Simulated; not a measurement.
# V_Rb (0) in a 36-atom cell of Rb2PtF6 (P-3m1)

Wanted: the geometry of V_Rb at charge 0 in Rb2PtF6 (P-3m1), and the states that it brings. We take a cell of 36 host atoms with 1 Rb taken out.

Calculated with an electronic-structure code; plane-wave PAW DFT, PBEsol; relaxation of a defect supercell.

## (1) Set-up

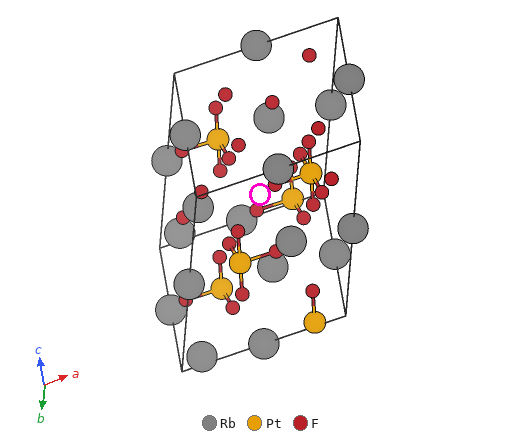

Start, viewed from a free direction; rubidium grey, platinum orange, fluorine red. A ring marks the centre wherever it is empty. Some periodic images of atoms are drawn too.

The cell holds 35 atoms: 7 Rb, 4 Pt and 24 F. Cell: a = 11.370 Å, b = 11.370 Å, c = 7.650 Å, α = 105.4°, β = 105.4°, γ = 129.9°. It derives from Rb2PtF6 (space group P-3m1). Nearest the centre at fractional (0.691, 0.524, 0.500): F26 at 2.99 Å, F34 at 2.99 Å, F28 at 2.99 Å, F18 at 2.99 Å, F23 at 2.99 Å, F15 at 2.99 Å, F12 at 2.99 Å, F19 at 2.99 Å.

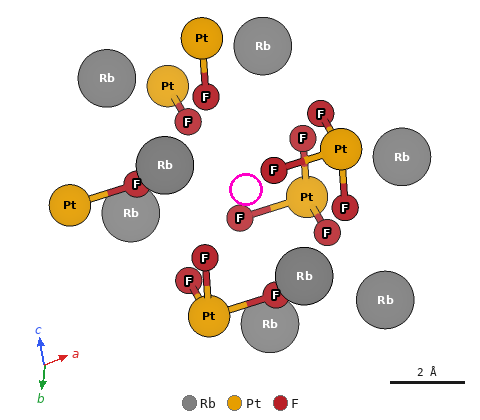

The atoms within 5 Å of the centre. A ring marks the centre wherever it is empty.

The host's dielectric constants go in as inputs: (2.49, 2.49, 2.36) for the electrons alone, (6.36, 6.36, 7.28) with the ions, computed on the host (DFPT, PBEsol).

The cell's shortest repeat is 7.7 Å.

The run is spin-polarised, with the moment locked to 1 μB.

## (2) Relaxation, PBEsol

Each atom starts 0.05 Å or so off its site in a random direction: a symmetric start keeps its symmetry, and would miss off-centre moves and Jahn–Teller distortions. Forces are taken at the zone centre alone. The electron count is odd, so at least one spin is unpaired; this run locks the moment at 1 μB.

A first try with fixed occupations did not converge (60 cycles in all, 20 s). This run has a Fermi–Dirac width of 0.01 eV.

File q0_M1.relax_smeared/input.yaml:

```yaml
crystal:
  lattice:
    - [-8.92170344, 5.15094794, 4.81179522]
    - [8.92170344, -5.15094794, 4.81179522]
    - [2.97390118, 5.15094788, -4.81179522]
  atoms:
    - { symbol: Rb, position: [0.190898, 0.024231, 0.5] }
    - { symbol: Rb, position: [0.190898, 0.524231, 0.0] }
    - { symbol: Rb, position: [0.690898, 0.024231, 0.0] }
    - { symbol: Rb, position: [0.690898, 0.524231, 0.5] }
    - { symbol: Rb, position: [0.309102, 0.475769, 0.5] }
    - { symbol: Rb, position: [0.309102, 0.975769, 0.0] }
    - { symbol: Rb, position: [0.809102, 0.475769, 0.0] }
    - { symbol: Rb, position: [0.809102, 0.975769, 0.5] }
    - { symbol: Pt, position: [0.0, 0.0, 0.0] }
    - { symbol: Pt, position: [0.0, 0.5, 0.5] }
    - { symbol: Pt, position: [0.5, 0.0, 0.5] }
    - { symbol: Pt, position: [0.5, 0.5, 0.0] }
    - { symbol: F, position: [0.469915, 0.310968, 0.0] }
    - { symbol: F, position: [0.469915, 0.810968, 0.5] }
    - { symbol: F, position: [0.969915, 0.310968, 0.5] }
    - { symbol: F, position: [0.969915, 0.810968, 0.0] }
    - { symbol: F, position: [0.231494, 0.310968, 0.76158] }
    - { symbol: F, position: [0.231494, 0.810968, 0.26158] }
    - { symbol: F, position: [0.731494, 0.310968, 0.26158] }
    - { symbol: F, position: [0.731494, 0.810968, 0.76158] }
    - { symbol: F, position: [0.469915, 0.049388, 0.73842] }
    - { symbol: F, position: [0.469915, 0.549388, 0.23842] }
    - { symbol: F, position: [0.969915, 0.049388, 0.23842] }
    - { symbol: F, position: [0.969915, 0.549388, 0.73842] }
    - { symbol: F, position: [0.030085, 0.189032, 0.0] }
    - { symbol: F, position: [0.030085, 0.689032, 0.5] }
    - { symbol: F, position: [0.530085, 0.189032, 0.5] }
    - { symbol: F, position: [0.530085, 0.689032, 0.0] }
    - { symbol: F, position: [0.268506, 0.189032, 0.23842] }
    - { symbol: F, position: [0.268506, 0.689032, 0.73842] }
    - { symbol: F, position: [0.768506, 0.189032, 0.73842] }
    - { symbol: F, position: [0.768506, 0.689032, 0.23842] }
    - { symbol: F, position: [0.030085, 0.450612, 0.26158] }
    - { symbol: F, position: [0.030085, 0.950612, 0.76158] }
    - { symbol: F, position: [0.530085, 0.450612, 0.76158] }
    - { symbol: F, position: [0.530085, 0.950612, 0.26158] }
  supercell: [1, 1, 1]
  defects: [{ vacancy: 3 }]
basis:
  ecutwfc: 420
  xc_grid: 2
hamiltonian:
  xc: pbesol
  pseudopotentials: { kind: paw, paw: { folder: soft_1 }, xc_functional: pbe }
kpoints:
  mp_grid: { grid: [1, 1, 1] }
magnetization:
  spin_polarized: true
  initial_magnetization: 1
  spin_locking: { lock_magnetization: hard }
scf:
  occupations: { method: fermi_dirac, width: 0.01 }
  max_iter: 60
output:
  forces: true
  charged_corrections:
    epsilon: [2.49, 2.49, 2.36]
    static_epsilon: [6.36, 6.36, 7.28]
    defect_position: [0.690897, 0.524231, 0.5]
relax:
  f_tol: 0.02
  max_steps: 60
  random_displacement: { amplitude: 0.05, seed: 5044 }
checkpoint:
  write: "../q0_M1.relax_smeared.run"
  compress: false
  write_wavefunctions: true
  write_every: 100000
```

Launch:

```sh
dft run input.yaml --threads 8 --pin off --max-ram 17899MiB --backend cpu --events-out ev --progress --plain --runs-dir out
```

Numbers of over 12 decimals in the logs are rounded to 6 here.

What it wrote:

```text
[... repeated set-up lines and file paths are left out, and long positions are rounded to six places ...]
Engine: dft, aarch64-unknown-linux-gnu
Pseudopotentials: kind: paw
Pseudopotential: Rb, paw, valence charge 9, recommended cutoff 420 eV (normal), soft_1/Rb.paw
Pseudopotential: Pt, paw, valence charge 18, recommended cutoff 420 eV (normal), soft_1/Pt.paw
Pseudopotential: F, paw, valence charge 7, recommended cutoff 420 eV (normal), soft_1/F.paw
Functional definition: PBEsol
  exchange = pbesol_x
  correlation = pbesol_c
Crystal: 35 atoms, lattice volume = 589.672 Å³
Basis set: ecut = 420 eV, 11481 PW (Γ), exchange–correlation on 160×160×108 points (8 copies of the dense FFT grid, shifted against one another)
Bands: 187, of which v1, the nominal top of the filled ones, is band 152 counted from 1 (151 counted from 0)
Symmetry: 1 space group operations
k-points: 1
Non-local potential: Rb, projectors of the file, l = 0: 3, l = 1: 2, l = 2: 2
Non-local potential: Pt, projectors of the file, l = 0: 3, l = 1: 2, l = 2: 2, l = 3: 1
Non-local potential: F, projectors of the file, l = 0: 2, l = 1: 2, l = 2: 1
PAW form: soft (Blöchl's): semilocal exchange-correlation on the pseudo side does not see the compensation charge
PAW frozen core: Rb, regenerated for the run's functional, and the local potential with it (the file was generated under x = pbe(κ = 0.804, μ = 0.219515), c = pbe(β = 0.066725))
PAW frozen core: Pt, regenerated for the run's functional, and the local potential with it (the file was generated under x = pbe(κ = 0.804, μ = 0.219515), c = pbe(β = 0.066725))
PAW frozen core: F, regenerated for the run's functional, and the local potential with it (the file was generated under x = pbe(κ = 0.804, μ = 0.219515), c = pbe(β = 0.066725))
PAW one-centre angular grid: Rb, 110 points (default); XC on 64 Gauss nodes
PAW one-centre angular grid: Pt, 590 points (default); XC on 64 Gauss nodes
PAW one-centre angular grid: F, 110 points (default); XC on 64 Gauss nodes
Initial density: superposition of atomic densities (chi_scale 0.1, normalization cell, long waves kept (reshape's long-wave potential 0.54 eV rms))
Starting moments: Σ|m| = 1 μB on 35 of 35 sites
Initial wavefunctions: pseudopotential atomic-orbital guess
Functional: x = pbesol(κ = 0.804, μ = 0.123457), c = pbesol(β = 0.046)
SCF iter   1: F=—  HF=-91303.897641 eV  |F-HF|=—  |Δ(HF+E_count)|=         —  Δρ=7.09e-2 (↑7.09e-2 ↓7.09e-2)  dr2=9.92e1  dr2_m=1.22e-1  M=1.000 μB ∫|m|=1.044 μB  β_m=0.30  ethr=3.10e-3  ⟨swp⟩=6.0  Hψ=1458  notcnv=0  defer=35
preconditioner: auto → Resta (q_TF=auto, 2.442 Å⁻¹)  ε∞=4.5  [insulator: Δε(μ)=0.121 eV  Ē_g=13.185 eV  σ=0.010 eV  W_gap=1.00  n_scr=138 (ndim 8)  ℏωp=24.5 eV  f_vac=0.060  D(μ)=0.47/eV (n_scr^D=0)  ε∞_Penn≈4.5]
spin=Collinear: Resta preconditioning applied to the charge; magnetization (m = ρ↑ − ρ↓) channel mixes plain (no charge-response kernel on spin).
SCF iter   2: F=—  HF=-91273.087906 eV  |F-HF|=—  |Δ(HF+E_count)|=    3.08e1  Δρ=3.16e-2 (↑3.16e-2 ↓3.09e-2)  dr2=2.58e1  dr2_m=6.04e-2  M=1.000 μB ∫|m|=1.040 μB  β_m=0.41  ethr=3.10e-3  ⟨swp⟩=3.0  Hψ=724  notcnv=0  defer=52
SCF iter   3: F=—  HF=-91271.491419 eV  |F-HF|=—  |Δ(HF+E_count)|=    1.60e0  Δρ=1.45e-2 (↑1.42e-2 ↓1.45e-2)  dr2=6.86e0  dr2_m=1.83e-2  M=1.000 μB ∫|m|=1.043 μB  β_m=0.70  ethr=3.10e-3  ⟨swp⟩=2.0  Hψ=660  notcnv=0  defer=52
SCF iter   4: F=—  HF=-91276.024517 eV  |F-HF|=—  |Δ(HF+E_count)|=    4.53e0  Δρ=7.21e-3 (↑3.93e-3 ↓7.21e-3)  dr2=8.32e-1  dr2_m=3.77e-2  M=1.000 μB ∫|m|=1.067 μB  β_m=0.69  ethr=2.26e-3  ⟨swp⟩=3.0  Hψ=673  notcnv=0  defer=53
SCF iter   5: F=—  HF=-91275.964688 eV  |F-HF|=—  |Δ(HF+E_count)|=   5.98e-2  Δρ=2.62e-3 (↑2.07e-3 ↓2.62e-3)  dr2=1.40e-1  dr2_m=3.36e-3  M=1.000 μB ∫|m|=1.046 μB  β_m=0.75  ethr=2.75e-4  ⟨swp⟩=2.0  Hψ=731  notcnv=0  defer=54
[...]
Per-site moments (μB) at R_I (Å): [(-6.167396284339703e-5, 1.195915), (-2.249748972392473e-5, 1.200744), (-1.5684967552365058e-5, 1.198677), [... 32 left out ...]
Free energy (F): -91276.912006 eV
Harris-Foulkes:  -91276.912006 eV  (|F-HF|=1.21e-9)
Internal energy: -91276.894980 eV  (E = F + TS)
E sigma→0 (E₀):  -91276.903493 eV
Entropy (-TS):   -0.017027 eV (-0.486 meV/atom)
Fermi energy:    3.537915 (↑ 4.828637, ↓ 3.537912) eV
--- Per-component energies (eV) ---
  E_band       = -3272.400234
  E_kinetic    = 8349.061562
  E_local      = -34180.983277  (includes V_loc(G=0)·N_el)
  E_nonlocal   = 4248.148508
  E_hartree    = 12957.674436
  E_xc         = -3591.603643
  E_vxc        = -4316.138629  (∫ρ·V_xc dr)
  E_paw        = -60135.742532  (= ΣΔE_a)
  E_vpaw       = -3287.859145  (= ΣTr[D̂ρ^β])
  E_aug_tail   = 0.021710  (compensation charges beyond the density's cutoff)
  E_ewald      = -18926.504191
  E_core_change = 3.032448  (= ΣΔE_core)
  E_smearing   = -0.017027  (= −TS)
  E_closure    = -0.000000  (closes the sum)
  Σ components = -91276.912006   (vs F -91276.912006, Δ=0.00e0)
--- Forces (eV/Å), atoms counted from 1 ---
  atom   1  Rb     0.00143649    -0.00147761    -0.00146032
  atom   2  Rb    -0.00057049     0.00031034     0.00017007
  atom   3  Rb    -0.00160940     0.00008928     0.00145185
  atom   4  Rb    -0.00098226    -0.00036029    -0.00038144
  atom   5  Rb    -0.00015338     0.00047222    -0.00015266
  atom   6  Rb    -0.00071929    -0.00018450     0.00010423
  atom   7  Rb     0.00150650    -0.00082893    -0.00029021
  atom   8  Pt     0.00218197     0.00049677     0.00040410
  atom   9  Pt    -0.00040146     0.00072595    -0.00141172
  atom  10  Pt    -0.00619090     0.00311975     0.00178734
  atom  11  Pt     0.00222085    -0.00310450    -0.00155391
  atom  12  F     -0.00000503     0.00067551    -0.00253579
  atom  13  F      0.00071731    -0.00063545    -0.00039501
  atom  14  F     -0.00009095     0.00058114     0.00068707
[...]
atom  31  F      0.00082787     0.00180031     0.00234652
  atom  32  F      0.00083697    -0.00081471    -0.00051839
  atom  33  F     -0.00155832    -0.00104968     0.00202389
  atom  34  F     -0.00044611     0.00244518     0.00185763
  atom  35  F      0.00081390    -0.00001021     0.00069590
  max |Σ_I F_I| component: 3.66e-6 eV/Å
--- Band table (eV) ---
  k-point 0 ↑: bands = ["-95.9078", "-95.8986", "-95.8969", "-95.7661", [... 179 left out ...] "13.5585", "13.6381", "13.6733", "13.7979"]
  k-point 0 ↓: bands = ["-95.8175", "-95.8174", "-95.8160", "-95.7221", [... 179 left out ...] "13.5759", "13.6445", "13.6776", "13.8065"]
--- Relaxed structure (6 steps of the walk, 6 accepted, 0 SCFs on fresh bases) ---
  F+E_penalty+E_count = -91276.91200607 eV   max|allowed force component| = 6.191e-3 eV/Å
  atoms:
    - { symbol: Rb, position: [0.186833, 0.018421, 0.500970] }
    - { symbol: Rb, position: [0.185567, 0.521428, -0.002443] }
    - { symbol: Rb, position: [0.688792, 0.024620, 0.004375] }
    - { symbol: Rb, position: [0.330719, 0.483468, 0.501008] }
    - { symbol: Rb, position: [0.325511, 1.002857, 0.022275] }
    - { symbol: Rb, position: [0.804084, 0.481456, -0.020184] }
    - { symbol: Rb, position: [0.804244, 0.965537, 0.500954] }
    - { symbol: Pt, position: [-0.004045, -0.000675, 0.004300] }
    - { symbol: Pt, position: [0.007888, 0.505510, 0.500963] }
    - { symbol: Pt, position: [0.499103, -0.003388, 0.501053] }
    - { symbol: Pt, position: [0.492564, 0.495955, -0.002478] }
    - { symbol: F, position: [0.457631, 0.304556, -0.009381] }
    - { symbol: F, position: [0.469105, 0.807855, 0.501186] }
    - { symbol: F, position: [0.970536, 0.313405, 0.500855] }
    - { symbol: F, position: [0.967962, 0.814830, 0.011119] }
    - { symbol: F, position: [0.223975, 0.305106, 0.764266] }
    - { symbol: F, position: [0.231579, 0.807542, 0.263740] }
    - { symbol: F, position: [0.741946, 0.314275, 0.261447] }
    - { symbol: F, position: [0.729910, 0.815825, 0.770044] }
    - { symbol: F, position: [0.468655, 0.044783, 0.738151] }
    - { symbol: F, position: [0.460656, 0.546687, 0.231668] }
    - { symbol: F, position: [0.960608, 0.041694, 0.237540] }
    - { symbol: F, position: [0.980014, 0.552644, 0.739246] }
    - { symbol: F, position: [0.029063, 0.189465, 0.004452] }
    - { symbol: F, position: [0.048378, 0.697769, 0.501064] }
[...]
- { symbol: F, position: [0.760965, 0.688045, 0.225204] }
    - { symbol: F, position: [0.038308, 0.457018, 0.264064] }
    - { symbol: F, position: [0.036717, 0.963820, 0.776650] }
    - { symbol: F, position: [0.521591, 0.445551, 0.761008] }
    - { symbol: F, position: [0.530992, 0.950504, 0.264702] }
[key lines of the parts left out:]
SCF converged after 17 iterations
Magnetization: 1.0000 μB (152.0000 up, 151.0000 down)
```

The job ended after 74 s (8 threads of Arm Neoverse N1, shared host; peak memory 1.1 GiB).

Step by step:

| step | energy less that of the first step (eV) | largest force component (eV/Å) |
| --- | --- | --- |
| 1 | 0.0000 | 4.2287 |
| 2 | -0.8006 | 0.4436 |
| 3 | -0.8836 | 0.1309 |
| 4 | -0.8944 | 0.0906 |
| 5 | -0.8958 | 0.0290 |
| 6 | -0.8964 | 0.0062 |

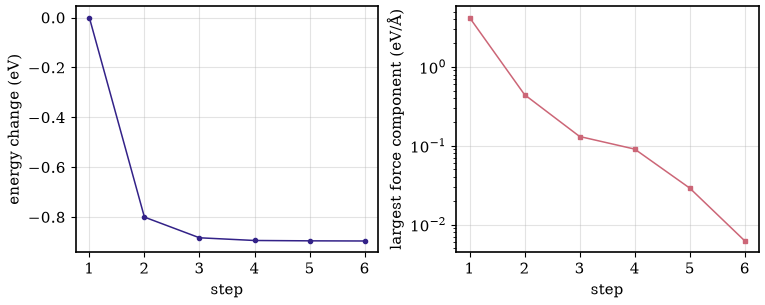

Energy and largest force along the relaxation.

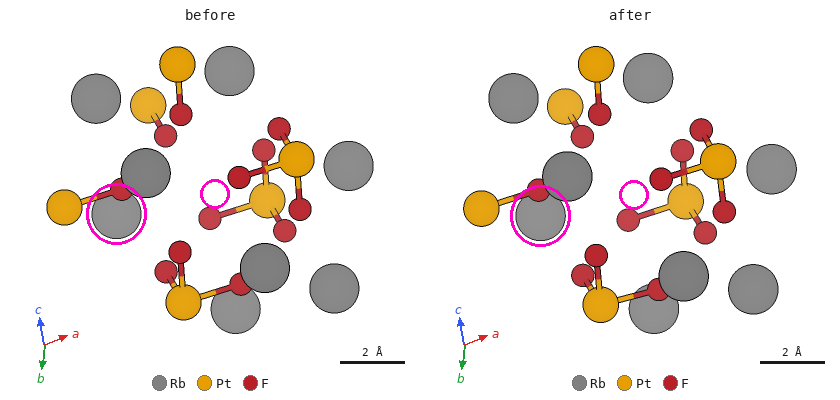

Before and after: the atoms that start within 5 Å of the centre. Rb4, which moves most, is ringed if it is among them. A ring with no atom in it marks the empty centre.

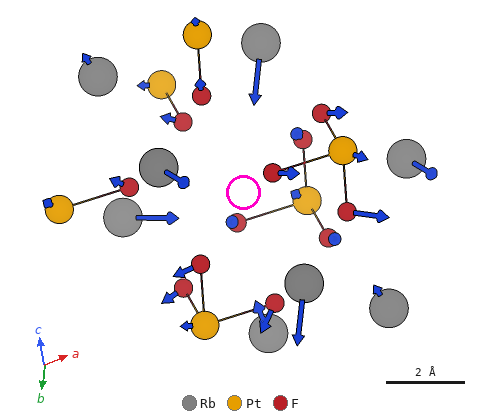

Displacements in the relaxation from the typed sites near the centre, exaggerated, the mean shift taken out; the longest in the cell stands for 0.20 Å. A ring marks the centre wherever it is empty.

The atoms that moved most (Å, from the sites as typed, ahead of the random displacement, the mean shift of all atoms taken out):

| atom | dx | dy | dz | length |
| --- | --- | --- | --- | --- |
| Rb4 | -0.129 | 0.075 | 0.139 | 0.203 |
| Rb5 | 0.154 | 0.057 | 0.104 | 0.195 |
| Rb6 | 0.028 | -0.161 | 0.103 | 0.193 |
| F25 | -0.090 | 0.052 | 0.127 | 0.164 |
| F31 | 0.012 | -0.104 | 0.025 | 0.108 |
| F33 | 0.096 | 0.041 | 0.025 | 0.108 |
| F18 | -0.072 | 0.034 | 0.069 | 0.105 |
| F23 | -0.066 | 0.037 | 0.063 | 0.098 |

Final coordinates:

```xyz
35
Lattice="-8.9217 5.1509 4.8118 8.9217 -5.1509 4.8118 2.9739 5.1509 -4.8118" Properties=species:S:1:pos:R:3 pbc="T T T"
Rb   -0.0127    3.4480   -1.4229
Rb    2.9892   -1.7426    3.4137
Rb   -5.9125    3.4437    3.4117
Rb    2.8527    1.7939    1.5070
Rb    6.1093   -3.3742    6.2847
Rb   -2.9384    1.5579    6.2829
Rb    2.9288    1.7496    6.1053
Pt    0.0429    0.0048   -0.0434
Pt    5.9294    0.0172    0.0598
Pt   -2.9930    5.1692   -0.0257
Pt    0.0229   -0.0302    4.7685
F    -1.3936    0.7402    3.7126
F     4.5127    0.8367    3.7329
F    -4.3732    5.9647    3.7680
F    -1.3331    0.8460    8.5249
F     2.9967    3.5188   -1.1317
F     5.9229   -1.6082    3.7310
F    -3.0380    3.5496    3.8243
F     3.0565    3.5239    3.7325
F    -1.5865    5.9855   -1.0813
F     1.4565    0.7502    3.7324
F    -7.4919    5.9568    3.6799
F    -1.6144    6.0092    3.8177
F     1.4443   -0.8033    1.0301
F     7.2838   -0.7640    1.1793
F    -1.5896    4.3583    1.0192
F     1.4230   -0.8395    5.8431
F     0.0384    1.6321    0.9921
F     5.9373    1.6482    1.1069
F    -2.9839    6.7885    1.0426
F     0.0192    1.5356    5.8887
F     4.5209   -0.7966    1.1128
F    10.5810   -0.7750    1.0773
F     1.5848    4.3116    0.9919
F     4.5300   -0.7974    5.8550
```

The largest force component ends at 0.0062 eV/Å, within the tolerance of 0.02 eV/Å. The energy fell by 0.90 eV, counted from the randomly displaced start.

The atoms nearest to the centre after the run:

| atom | distance (Å) |
| --- | --- |
| F28 | 3.041 |
| F26 | 3.041 |
| F12 | 3.045 |
| F34 | 3.046 |
| F15 | 3.055 |
| F23 | 3.063 |
| F18 | 3.064 |
| F21 | 3.067 |
| F19 | 3.072 |
| F31 | 3.098 |
| F33 | 3.104 |

## (3) A series in cutoff

File q0_M1.e250/input.yaml:

```yaml
crystal:
  checkpoint: "../q0_M1.relax_smeared.run"
  host: checkpoint
basis:
  ecutwfc: 250
  xc_grid: 2
hamiltonian:
  xc: pbesol
  pseudopotentials: { kind: paw, paw: { folder: soft_1 }, xc_functional: pbe }
kpoints:
  mp_grid: { grid: [1, 1, 1], shift: [0.25, 0.25, 0.25] }
magnetization:
  spin_polarized: true
  initial_magnetization: 1
  spin_locking: { lock_magnetization: hard }
scf:
  occupations: { method: fermi_dirac, width: 0.01 }
  max_iter: 60
output:
  forces: true
  charged_corrections:
    epsilon: [2.49, 2.49, 2.36]
    static_epsilon: [6.36, 6.36, 7.28]
    defect_position: [0.690897, 0.524231, 0.5]
  eigenvalues: true
checkpoint:
  write: "../q0_M1.e250.run"
  compress: false
  write_wavefunctions: false
  write_every: 100000
```

Single points on the same structure, on Arm Neoverse N1, shared host:

| setting | threads | energy less the last (eV) | largest force (eV/Å) | SCF cycles | time | peak memory (GiB) |
| --- | --- | --- | --- | --- | --- | --- |
| ecutwfc 250 | 8 | 53.2764 | 0.333 | 22 | 17 s | 0.89 |
| ecutwfc 300 | 8 | 11.3753 | 0.179 | 21 | 21 s | 1.1 |
| ecutwfc 350 | 8 | 1.8980 | 0.088 | 20 | 22 s | 1.3 |
| ecutwfc 420 | 8 | 0.1248 | 0.107 | 25 | 34 s | 1.6 |
| ecutwfc 500 | 8 | 0.0391 | 0.106 | 26 | 43 s | 2.0 |
| ecutwfc 600 | 8 | 0.0144 | 0.103 | 23 | 49 s | 2.3 |
| ecutwfc 750 | 8 | 0.0000 | 0.102 | 24 | 71 s | 3.2 |

## (4) What came out

| Property | Result |
| --- | --- |
| charge | 0 |
| total moment | 1.00 μB, locked in the input |
| energy gained in the first finished relaxation of this state as set up | 0.90 eV, from the randomly displaced start |
| largest displacement from the ideal sites | 0.20 Å |
| atoms nearest to the centre | F 3.04, F 3.04, F 3.05, F 3.05, F 3.06, F 3.06, F 3.06, F 3.07, F 3.07, F 3.10, F 3.10 Å |

What this shows: At charge 0 the cell relaxes by 0.90 eV from its start (a figure that depends in part on that start) in its first finished relaxation; after the last one (PBEsol) atoms stand up to 0.20 Å from the ideal sites. The energy fell by 0.896 eV from the randomly displaced start; against the sites as typed, Rb4 ends farthest off, by 0.20 Å, once the mean shift is taken out. Fixed occupations did not converge here, and a width of 0.01 eV did. The character of the states at the filling edge was not obtained, because no run with that analysis finished for this charge. What this leaves open: sampling at the zone centre alone can move energies of charged and open-shell states by tenths of an eV or more in cells of this size; the images are only 7.7 Å apart; PBEsol makes the gap too small and tends to spread out bound carriers; spin–orbit coupling, which can matter with heavy atoms, is left out.

[Logs are printed without paths, hosts, clocks, repeated set-up lines and the standing remarks that a program may print on its own settings, such as how far it seeks lower states.]

[Hosts, paths, dates, database ids (printed as entryN), source tags and the programs' standing remarks are cut or masked in the printed files.]

[A defect's name tells the site on which it was built; relaxed atoms can leave that site.]

[For some hosts the program warned that the k-mesh of the response run may be too coarse for force constants and the static dielectric constant; such warnings are not shown here.]
